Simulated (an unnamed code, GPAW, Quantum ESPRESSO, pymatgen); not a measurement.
# How much do settings and programs move the PBE cell of Mg2Si?, part 2 of 2

A determination of Mg2Si (Inorganic Materials (USSR) (see: Izv.Akad.Nauk, Neorg.Mater.) 1 989 1965; from the Crystallography Open Database) has the symmetry Fm-3m by its coordinates and, in the standard setting, a = 6.3380 Å; the temperature isn't stated. Of 1 other database entry left by a screen for date, conditions and known doubts (one for each paper, copies merged, outliers from papers on other subjects dropped), 1 agrees within 0.3 % on the edges; its volume differs by +0.6 %. The runs start from another database entry of the same phase, one of these (a = 6.3500 Å). The calculations give a static lattice, without the thermal and zero-point expansion that the measured cell holds, so a cell somewhat smaller than measured can be the better one. Before PBE is judged against this, how far do numerical settings and the program move its result?

Plane-wave DFT relaxations.

So far. Step 6 (PBE, smearing 0.01 eV): PBE, smearing 0.01 eV: volume error +1.3 %, against +1.3 % for PBE; the edges move by 0.00 % at most. Step 7 (PBE (QE, GBRV)): PBE (QE, GBRV): volume error +1.2 %, against +1.3 % for PBE; the edges move by 0.03 % at most. The relaxed cell has a = 6.363 Å (conventional setting).

## (8) PBE (QE, PseudoDojo)

Level of this step: DFT, PBE, plane waves, PseudoDojo 0.4.1 norm-conserving potentials, scalar-relativistic, no spin, cell and ions relaxed at zero pressure, no thermal or zero-point expansion (Quantum ESPRESSO).

PBE is run once more in Quantum ESPRESSO, as an independent check.

Contents of pw.in:

```
&control
  calculation = 'vc-relax'
  pseudo_dir = './'
  outdir = './tmp'
  disk_io = 'none'
  tstress = .true.
  tprnfor = .true.
  forc_conv_thr = 3.89e-04
  etot_conv_thr = 1.0e-4
  nstep = 60
/
&system
  ibrav = 0
  nat = 3
  ntyp = 2
  ecutwfc = 84
  ecutrho = 336
  occupations = 'smearing'
  smearing = 'fd'
  degauss = 0.00367
/
&electrons
  conv_thr = 1.5e-08
  mixing_beta = 0.4
  electron_maxstep = 120
/
&ions
/
&cell
  press_conv_thr = 0.3
/
ATOMIC_SPECIES
  Mg 24.305 Mg.upf
  Si 28.085 Si.upf
CELL_PARAMETERS angstrom
  0.00000000 3.17500000 3.17500000
  3.17500000 0.00000000 3.17500000
  3.17500000 3.17500000 0.00000000
ATOMIC_POSITIONS crystal
  Mg 0.25000000 0.25000000 0.25000000
  Mg 0.75000000 0.75000000 0.75000000
  Si 0.00000000 0.00000000 0.00000000
K_POINTS automatic
  9 9 9 0 0 0
```

Run with:

```console
$ OMP_NUM_THREADS=1 mpirun -n 4 pw.x -nk 4 -in pw.in > pw.x.log
```

Log:

```text
     [... banner and references ...]
[banner, memory and clock lines left out]
Program PWSCF v.7.5 starts

          URL

     Message from routine setup:
     using ibrav=0 with symmetry is DISCOURAGED, use correct ibrav instead

     G-vector sticks info

     bravais-lattice index     =            0
     lattice parameter (alat)  =       8.4851  a.u.
     unit-cell volume          =     431.9742 (a.u.)^3
     number of atoms/cell      =            3
[...]
Total force =     0.000000     Total SCF correction =     0.000000

     Computing stress (Cartesian axis) and pressure

          total   stress  (Ry/bohr**3)                   (kbar)     P=       -0.04
[...]
-0.00000000  -0.00000030  -0.00000000           -0.00       -0.04       -0.00
  -0.00000000  -0.00000000  -0.00000030           -0.00       -0.00       -0.04

     Message from routine punch:
     Nothing written, as per user request (disk_io='none')

     [... timings left out ...]
[key lines of the parts left out:]
!    total energy              =    -246.08217292 Ry
the Fermi energy is     5.9343 ev
convergence has been achieved in  10 iterations
```

Conventional cell: a = 6.3651 Å (+0.43 %); volume 21.489 Å³ an atom.

PBE (QE, PseudoDojo): volume error +1.3 %, against +1.3 % for PBE; the edges move by 0.01 % at most.

## (9) PBE (GPAW)

Another program, GPAW, with other potentials tests how much of the PBE result belongs to the implementation.

Contents of run.py:

```python
from ase import Atoms
from ase.constraints import FixSymmetry
from ase.filters import FrechetCellFilter
from ase.optimize import BFGS
from ase.parallel import parprint
from gpaw import GPAW, PW, FermiDirac

atoms = Atoms(["Mg", "Mg", "Si"],
              cell=[[0.0, 3.175, 3.175], [3.175, 0.0, 3.175], [3.175, 3.175, 0.0]],
              scaled_positions=[[0.25, 0.25, 0.25], [0.75, 0.75, 0.75], [0.0, 0.0, 0.0]],
              pbc=True)
atoms.calc = GPAW(mode=PW(650, dedecut="estimate"), xc="PBE", kpts={"size": (9, 9, 9), "gamma": True},
                  occupations=FermiDirac(0.05), convergence={"density": 1e-6}, maxiter=150, txt="gpaw.txt")
atoms.set_constraint(FixSymmetry(atoms))
opt = BFGS(FrechetCellFilter(atoms), trajectory="relax.traj")
done = opt.run(fmax=0.01, steps=60)
parprint("converged:", done)
parprint("cell:", atoms.cell.cellpar().round(5))
parprint("pressure (GPa): %.3f" % (-atoms.get_stress()[:3].mean() * 160.21766))
```

Run with:

```console
$ OMP_NUM_THREADS=1 mpirun -n 4 gpaw python run.py > run.log
```

Log:

```text
Step     Time          Energy          fmax
BFGS:    0 --:--:--       -9.135589        0.040683
BFGS:    1 --:--:--       -9.135659        0.036407
BFGS:    2 --:--:--       -9.135953        0.000230
converged: True
cell: [ 4.49841  4.49841  4.49841 60.      60.      60.     ]
pressure (GPa): 0.002
```

Conventional cell: a = 6.3617 Å (+0.37 %); volume 21.456 Å³ an atom.

PBE (GPAW): volume error +1.1 %, against +1.3 % for PBE; the edges move by 0.05 % at most.

## (10) All runs together

| run | Δa (%) | ΔV (%) | wall time |
| --- | --- | --- | --- |
| PBE | +0.42 | +1.3 | 2.4 s |
| PBE, k-mesh 4×4×4 | +0.38 | +1.2 | 1 s |
| PBE, cutoff 600 eV | +0.42 | +1.3 | 2.9 s |
| PBE, k-mesh 12×12×12 | +0.42 | +1.3 | 3.5 s |
| PBE, smearing 0.01 eV | +0.42 | +1.3 | 2.1 s |
| PBE (QE, GBRV) | +0.39 | +1.2 | – |
| PBE (QE, PseudoDojo) | +0.43 | +1.3 | – |
| PBE (GPAW) | +0.37 | +1.1 | – |

The unnamed code times are on 4 threads of Arm Neoverse V2, shared host.

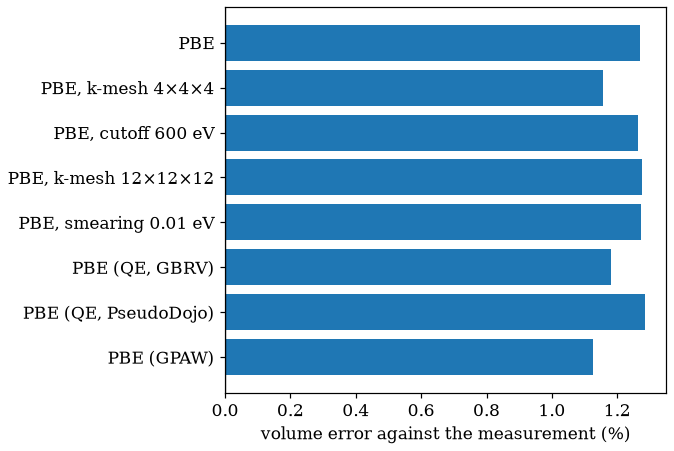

Volume error of each run; bars to the left are cells smaller than measured.

## (11) Summary of results

| Item | Value |
| --- | --- |
| measured volume | 21.217 Å³ an atom |
| PBE, base settings | 21.486 Å³ an atom (+1.3 %) |
| range over the runs of the table | +1.1 to +1.3 % |

What this shows: Among the runs of the table, settings and programs move the PBE volume by 0.1 points at most (PBE (GPAW)) and single edges by 0.05 %, against a volume error of +1.3 % in the base run. A denser mesh and a higher cutoff move no edge by more than 0.01 %. Across programs and their potentials the volume differs by -0.1 points (PBE (QE, GBRV)), 0.0 points (PBE (QE, PseudoDojo)) and -0.1 points (PBE (GPAW)); their own cutoffs and meshes weren't tested, so this compares set-ups and not programs. Thermal and zero-point motion add to the measured volume, from a few tenths of a percent in stiff or open networks to a few percent in soft salts, soft metals and crystals of the lightest elements. A static lattice lacks it, so the fair target lies below the measured volume, by an amount that wasn't calculated. The other entries differ from the reference by up to 0.6 % in volume. The series held 13 more runs that this account leaves out, of which 6 used unsound settings on purpose. Their results may lie outside the ranges given here.

[Logs are printed without paths, hosts, clocks, repeated set-up lines and the standing remarks that a program may print on its own settings, such as how far it seeks lower states.]

[Hosts, paths, dates, database ids (printed as entryN), source tags and the programs' standing remarks are cut or masked in the printed files.]

[Quantum ESPRESSO's closing line is left out.]
